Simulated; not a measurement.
# Charge state −1 of Ni_Si in SiO2 (P3_121), part 2 of 2

One charge state (−1) of a substitutional impurity in SiO2 (P3_121), run in a cell of 72 host atoms with 1 Si taken out and 1 Ni put in.

Plane-wave PAW DFT, r2SCAN; relaxation and single points of a defect supercell at fixed charge in a uniform background.

So far: Set-up; Relaxation, r2SCAN.

### Step 2. Relaxation, r2SCAN (continued)

Level of this step: plane-wave PAW DFT, r2SCAN; relaxation of all atoms of a defect supercell at fixed charge in a uniform background; PAW set soft_1.

Relaxation path:

| step | energy less that of the first step (eV) | largest force component (eV/Å) |
| --- | --- | --- |
| 1 | 0.0000 | 6.8185 |
| 2 | -3.4254 | 3.3490 |
| 3 | -5.4517 | 1.1422 |
| 4 | -5.7028 | 0.2505 |
| 5 | -5.6286 | 0.7439 |
| 6 | -5.6813 | 0.9996 |
| 7 | -5.7437 | 0.0687 |
| 8 | -5.7437 | 0.0825 |
| 9 | -5.7493 | 0.0334 |
| 10 | -5.7511 | 0.0528 |
| 11 | -5.7384 | 0.4392 |
| 12 | -5.7519 | 0.0216 |
| 13 | -5.7519 | 0.0127 |

Relaxation steps 5, 6, 8, 11 were tried and not accepted.

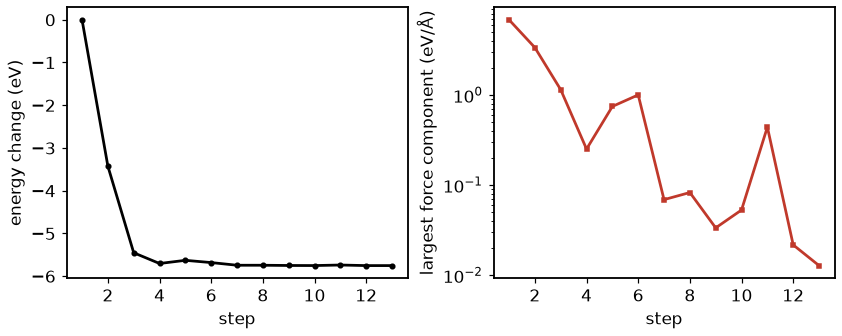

Energy and largest force along the relaxation.

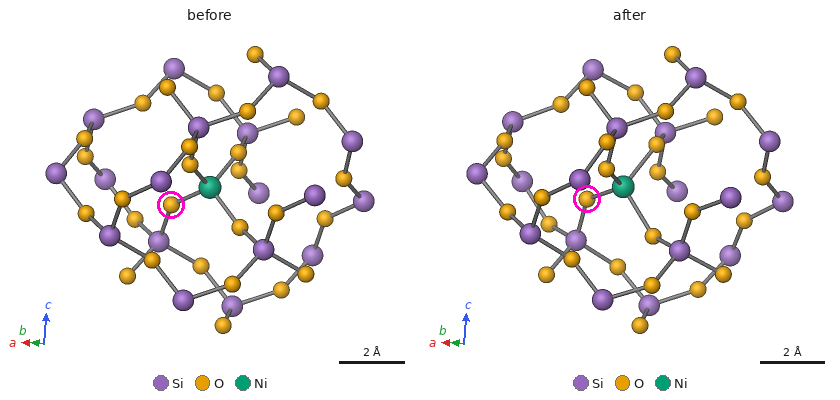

Before and after: the atoms that start within 5 Å of the centre. O9, which moves most, is ringed if it is among them.

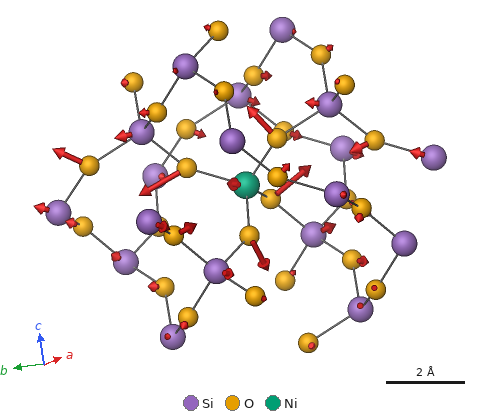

Displacements in the relaxation from the typed sites near the centre, exaggerated, the mean shift taken out; the longest in the cell stands for 0.42 Å.

The atoms that moved most (Å, from the sites as typed, ahead of the random displacement, the mean shift of all atoms taken out):

```csv
atom,dx,dy,dz,length
O9,0.347,-0.169,0.174,0.424
O14,-0.248,0.285,-0.139,0.403
O4,0.184,0.006,-0.291,0.344
O16,-0.121,0.131,0.261,0.316
O40,0.234,-0.032,-0.165,0.288
O34,-0.146,0.182,0.157,0.281
O45,0.169,-0.076,0.038,0.189
O32,-0.149,0.101,-0.039,0.184
```

The largest force component ends at 0.0127 eV/Å, within the tolerance of 0.02 eV/Å. The energy fell by 5.75 eV, counted from the randomly displaced start.

Neighbours of Ni10 at the end:

```
atom  distance (Å)
 O14         1.794
  O9         1.815
  O4         1.826
 O16         1.828
 Si2         3.070
Si12         3.089
Si30         3.112
Si38         3.143
```

### Step 3. Single point

Defect states can disperse in a cell of this size, so the energy is taken again at a 2×2×2 shifted mesh, on the relaxed structure. This run also reports how far each state near the gap is spread, and the spin density at the nuclei.

The sampling is now a 2×2×2 shifted mesh.

File qm1_M1.point/input.yaml:

```yaml
crystal:
  checkpoint: "../qm1_M1.relax.run"
  host: checkpoint
total_charge: -1
basis:
  ecutwfc: 500
  xc_grid: 2
hamiltonian:
  xc: r2scan
  pseudopotentials: { kind: paw, paw: { folder: soft_1 } }
kpoints:
  mp_grid: { grid: [2, 2, 2], shift: [0.5, 0.5, 0.5] }
magnetization:
  spin_polarized: true
  initial_magnetization: 1
  spin_locking: { lock_magnetization: hard }
scf:
  occupations: { method: fermi_dirac, width: 0.01 }
  max_iter: 80
output:
  forces: true
  eigenvalues: true
  charged_corrections:
    epsilon: [2.49, 2.49, 2.52]
    static_epsilon: [4.64, 4.64, 4.86]
    defect_position: [0.265514, 0.265514, 0.5]
  eigenstates: { localisation: true }
  populations: true
  efg: {}
checkpoint:
  read: "../qm1_M1.relax.run"
  write: "../qm1_M1.point.run"
  compress: false
  write_wavefunctions: false
  write_every: 100000
```

Started as:

```console
dft run input.yaml --threads 4 --pin off --max-ram 15073MiB --backend cpu --events-out ev --progress --plain --runs-dir out
```

Numbers of over 12 decimals in the logs are rounded to 6 here.

What it wrote:

```text
[...]
crystal.checkpoint: the structure is that of <dir>, a `relax` run, at its step 13: its result, under r2scan at a charge of -1 e; 72 atoms read, 1 with a starting moment; crystal.structure_sha256 for this input is
[...]
Crystal: 72 atoms, lattice volume = 908.797 Å³
Basis set: ecut = 500 eV, 23025 PW (Γ), exchange–correlation on 144×144×160 points (8 copies of the dense FFT grid, shifted against one another)
Bands: 272, of which v1, the nominal top of the filled ones, is band 200 counted from 1 (199 counted from 0)
Symmetry: 1 space group operations
[...]
k-points: 4 of 8 (time reversal used)
[...]
Stability of the state it starts from, as read at its close in the collinear treatment: not read, because the mixer in use, unlike msr1, does not test its closes by its own steps (another_mixer); its run was given moments
Starting moments: Σ|m| = 1 μB on 1 of 72 sites; this step starts from the density that it was given
[...]
SCF iter   5: F=-47915.438968 eV  HF=-47915.438968 eV  |F-HF|=4.24e-8  |Δ(HF+E_count)|=   1.00e-7  Δρ=1.88e-6 (↑1.84e-6 ↓1.88e-6)  dr2=8.44e-8  dr2_τ=9.52e-10  dr2_m=3.07e-10  M=1.000 μB ∫|m|=1.713 μB  ethr=2.51e-11  ⟨swp⟩=7.6  Hψ=8808  notcnv=0
SCF 1 converged in 5 iterations: F = -47915.438968 eV  dr2 = 8.44e-8
[...]
this state was not tested for a lower state beside it, because the mixer in use, unlike msr1, does not test its closes by its own steps (another_mixer; see scf.mixing.algorithm and scf.lower_state_search)
SCF converged after 5 iterations
Magnetization: 1.0000 μB (200.0000 up, 199.0000 down)
Absolute magnetization: 1.9273 μB (∫|ρ↑−ρ↓|, with the PAW one-centre terms)
[...]
Per-site moments (μB) at R_I (Å): [(2.6300479667904354e-6, 0.665579), (0.00264671, 0.656586), (-2.4255549608153636e-5, 0.663818), [... 69 left out ...]
Free energy (F): -47915.438968 eV
[...]
Internal energy: -47915.438968 eV  (E = F + TS)
E sigma→0 (E₀):  -47915.438968 eV
Fermi energy:    4.235873 (↑ 4.191158, ↓ 4.661086) eV
[...]
--- Forces (eV/Å), atoms counted from 1 ---
  atom   1  Si     0.00030171     0.00175392    -0.00136676
  atom   2  Si    -0.00072754    -0.00471704    -0.00030110
  [... 1 atom left out ...]
  atom   4  O      0.00383245    -0.00243628     0.00431692
  [... 4 atoms left out ...]
  atom   9  O     -0.00164853    -0.00152351    -0.00228349
  atom  10  Ni     0.00704218    -0.01392621    -0.00097565
  [... 1 atom left out ...]
  atom  12  Si    -0.00353053    -0.00186851    -0.00223420
  [... 1 atom left out ...]
  atom  14  O     -0.00379884     0.00450889     0.00068207
  [... 1 atom left out ...]
  atom  16  O     -0.00113889     0.00128938    -0.00661551
  [... 13 atoms left out ...]
  atom  30  Si    -0.00220385    -0.00333934     0.00988221
  [... 7 atoms left out ...]
  atom  38  Si    -0.00553446    -0.00105184     0.00197692
  [... 6 atoms left out ...]
  atom  45  O     -0.00025448    -0.00106562    -0.00018342
  [... 27 atoms left out ...]
  max |Σ_I F_I| component: 1.46e-3 eV/Å
--- PAW observables at the nuclei: V_zz in 10²¹ V/m², potentials from the cell's mean, atoms counted from 1 ---
  [... 2 lines on atoms farther from the defect left out ...]
  atom   2  Si V_zz =    -2.808188   η = 0.2247   by run symmetry: allowed
            electrostatic potential = -1354.656139 V   contact ρ = 12845.868246 e/Å³   contact ρ_s (e/Å³): all electrons +0.195922, valence +0.192546
  [... 2 lines on atoms farther from the defect left out ...]
  atom   4  O  V_zz =    +7.330177   η = 0.5930   by run symmetry: allowed
[...]
atom   9  O  V_zz =    +6.627604   η = 0.6394   by run symmetry: allowed
[...]
atom  10  Ni V_zz =    -6.985707   η = 0.4147   by run symmetry: allowed
[...]
atom  12  Si V_zz =    -2.899370   η = 0.2633   by run symmetry: allowed
[...]
atom  14  O  V_zz =    +7.088851   η = 0.6537   by run symmetry: allowed
[...]
atom  16  O  V_zz =    +7.647643   η = 0.4910   by run symmetry: allowed
[...]
atom  30  Si V_zz =    -2.152580   η = 0.6347   by run symmetry: allowed
[...]
atom  38  Si V_zz =    -2.659656   η = 0.5636   by run symmetry: allowed
[...]
atom  45  O  V_zz =    +9.168113   η = 0.1442   by run symmetry: allowed
[...]
F Makov-Payne    = n/a  (the rows are of the electrons' constant alone; dft place-levels tells what screens the charge)
[...]
--- Band table (eV; the first three rows and the last of 8) ---
[...]
[... further k-points left out ...]
--- Löwdin populations: 72 sites ---
  site symbol       q [e]    m [muB]
     0     Si      2.2042     0.0000
     1     Si      2.2471     0.0024
  [... 1 atom left out ...]
     3      O      6.8356     0.0588
  [... 4 atoms left out ...]
     8      O      6.8520     0.0958
     9     Ni     16.5195     0.8068
  [... 1 atom left out ...]
    11     Si      2.2440    -0.0002
  [... 1 atom left out ...]
    13      O      6.8367    -0.1090
  [... 1 atom left out ...]
    15      O      6.8392     0.1279
  [... 13 atoms left out ...]
    29     Si      2.2381     0.0012
  [... 7 atoms left out ...]
    37     Si      2.2422     0.0005
  [... 6 atoms left out ...]
    44      O      6.7955    -0.0002
  [... 27 atoms left out ...]
  spilling = 0.013112 (of n_electrons = 399.000000)
```

It took 3.7 min on 4 threads of Arm Neoverse V1, shared host; peak memory 6.3 GiB.

In the SCF lines HF is the Harris–Foulkes energy and dr2 the Hartree energy of the density residual, in eV; the loop may stop once dr2 is under the threshold and the program's other checks hold. Hψ counts applications of the Hamiltonian.

Under r2SCAN at a 2×2×2 shifted mesh the largest force component on this structure is 0.01 eV/Å.

From eigenstates.tsv, first k-point; energies on the run's zero. The participation number counts the atoms that a state is spread over, of 72; bands count from 0.

| spin | band | energy (eV) | occupation | participation | largest share on | share |
| --- | --- | --- | --- | --- | --- | --- |
| down | 193 | 2.222 | 1.00 | 9.7 | O16 | 0.22 |
| down | 194 | 2.316 | 1.00 | 7.4 | O9 | 0.27 |
| down | 195 | 2.587 | 1.00 | 4.9 | O4 | 0.32 |
| down | 196 | 3.197 | 1.00 | 3.3 | Ni10 | 0.51 |
| down | 197 | 3.516 | 1.00 | 3.9 | Ni10 | 0.45 |
| down | 198 | 3.648 | 1.00 | 3.7 | Ni10 | 0.47 |
| down | 199 | 5.672 | 0.00 | 1.9 | Ni10 | 0.71 |
| down | 200 | 5.755 | 0.00 | 2.1 | Ni10 | 0.68 |
| down | 201 | 9.487 | 0.00 | 65.2 | O61 | 0.02 |
| down | 202 | 10.213 | 0.00 | 55.3 | O5 | 0.03 |
| down | 203 | 10.234 | 0.00 | 56.9 | O23 | 0.03 |
| up | 194 | 2.291 | 1.00 | 6.6 | O9 | 0.29 |
| up | 195 | 2.546 | 1.00 | 5.2 | O16 | 0.31 |
| up | 196 | 2.822 | 1.00 | 4.7 | Ni10 | 0.37 |
| up | 197 | 3.240 | 1.00 | 4.8 | Ni10 | 0.37 |
| up | 198 | 3.424 | 1.00 | 3.9 | Ni10 | 0.40 |
| up | 199 | 3.559 | 1.00 | 3.9 | Ni10 | 0.43 |
| up | 200 | 4.821 | 0.00 | 2.7 | Ni10 | 0.57 |
| up | 201 | 9.483 | 0.00 | 65.4 | O61 | 0.02 |
| up | 202 | 10.209 | 0.00 | 52.9 | O5 | 0.04 |
| up | 203 | 10.230 | 0.00 | 54.8 | O23 | 0.03 |
| up | 204 | 10.403 | 0.00 | 62.4 | O67 | 0.03 |

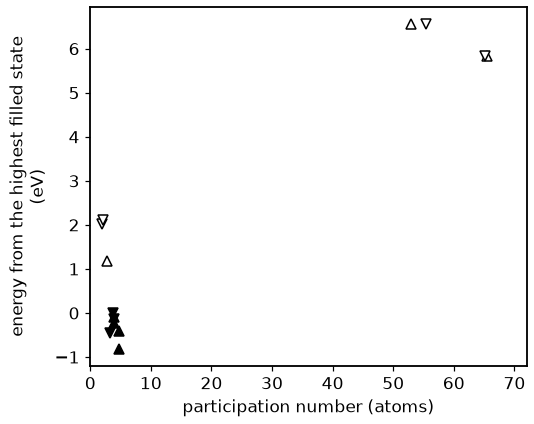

States next to the filling edge at the first k-point: energy against spread. Filled marks are occupied, open marks empty; triangles up and down are the spins.

Under r2SCAN at the first k-point of a 2×2×2 shifted mesh, the highest filled state is spin down, spread over 4 of 72 atoms, and the lowest empty one, 1.17 eV above it, is spin up, spread over 3 of 72 atoms.

Valence electrons by atom (Löwdin), nearest atoms first, with the excess over far atoms of the same element, which can also hold differences between inequivalent host sites (the log counts sites from 0):

| atom | distance from the centre (Å) | electrons | excess |
| --- | --- | --- | --- |
| Ni10 | 0.17 | 16.520 | - |
| O16 | 1.73 | 6.839 | 0.043 |
| O4 | 1.74 | 6.836 | 0.039 |
| O9 | 1.88 | 6.852 | 0.056 |
| O14 | 1.90 | 6.837 | 0.041 |
| Si12 | 2.99 | 2.244 | 0.038 |
| Si2 | 3.00 | 2.247 | 0.041 |
| Si38 | 3.17 | 2.242 | 0.036 |

The largest moments in the atoms' spheres: Ni10 0.78, O16 0.08, O14 -0.05, O9 0.05, O4 0.03, O34 -0.01 μB.

Isotropic hyperfine couplings from the contact spin densities (Fermi contact term with core polarisation, no dipolar part), the largest:

| atom | isotope | distance from the centre (Å) | contact spin density (e/Å³) | A (MHz) |
| --- | --- | --- | --- | --- |
| O4 | 17O | 1.74 | 0.703 | -63.2 |
| O9 | 17O | 1.88 | 0.640 | -57.5 |
| Ni10 | 61Ni | 0.17 | -0.792 | 47.0 |
| O14 | 17O | 1.90 | -0.497 | 44.6 |
| Si2 | 29Si | 3.00 | 0.196 | -25.8 |
| O16 | 17O | 1.73 | 0.206 | -18.5 |
| Si38 | 29Si | 3.17 | 0.109 | -14.4 |
| Si12 | 29Si | 2.99 | -0.106 | 14.0 |
| O40 | 17O | 4.40 | 0.0265 | -2.4 |
| O34 | 17O | 4.39 | -0.0248 | 2.2 |

From the caveats of place-levels on the r2SCAN run of this state at a 2×2×2 shifted mesh, each cut to its opening words:

- charge −1 (1 μB): its alignment with the host at atomic sites is doubtful: the mean over the far sites moves by -0.0622 eV from their farther parts to their nearer, more than [...]
- charge −1 (1 μB): flagged: stability check not made

### Step 4. Outcome

```yaml
charge: −1
total_moment: 1.00 μB, locked in the input
energy_over_the_lowest_state_of_this_charge_uncorrected: 0.71 eV
energy_gained_in_the_first_finished_relaxation_of_this_state_as_set_up: 5.75 eV, from the randomly displaced start
largest_displacement_from_the_ideal_sites: 0.42 Å
neighbours_of_ni10: O 1.79, O 1.81, O 1.83, O 1.83, Si 3.07, Si 3.09, Si 3.11, Si 3.14 Å
correction_by_place_levels_image_charge_and_alignment_r2scan: 0.33 eV
move_of_ni10_off_its_site: 0.17 Å
highest_filled_state_at_the_first_k_point: spin down, spread over 4 of 72 atoms
lowest_empty_state_at_the_first_k_point: 1.17 eV above it, spin up, spread over 3 of 72 atoms
largest_moment_in_an_atom_s_sphere: 0.78 μB on Ni10
largest_contact_hyperfine_coupling: -63 MHz (17O, O4)
```

In words: At charge −1 the cell relaxes by 5.75 eV from its start (a figure that depends in part on that start) in its first finished relaxation; after the last one (r2SCAN) atoms stand up to 0.42 Å from the ideal sites; at the first k-point the highest filled state is spread over 4 of 72 atoms and the lowest empty one lies 1.17 eV above it. place-levels (r2SCAN) holds charge −1 at 3 μB (lowest) and 1 μB (0.71 eV over the lowest), and puts (0/−1) at 1.67 eV and (−1/−2) at 4.72 eV above the valence top, with a gap of 6.60 eV. Another run of this charge, with another spin or start, lies 0.71 eV lower under r2SCAN at a 2×2×2 shifted mesh, so this is not the ground state. The energy fell by 5.752 eV from the randomly displaced start; against the sites as typed, O9 ends farthest off, by 0.42 Å, once the mean shift is taken out. What this leaves open: r2SCAN makes the gap too small and tends to spread out bound carriers.

[Logs are printed without paths, hosts, clocks, repeated set-up lines and the standing remarks that a program may print on its own settings, such as how far it seeks lower states.]

[Hosts, paths, dates, database ids (printed as entryN), source tags and the programs' standing remarks are cut or masked in the printed files.]

[A defect's name tells the site on which it was built; relaxed atoms can leave that site.]

[For some hosts the program warned that the k-mesh of the response run may be too coarse for force constants and the static dielectric constant; such warnings are not shown here.]
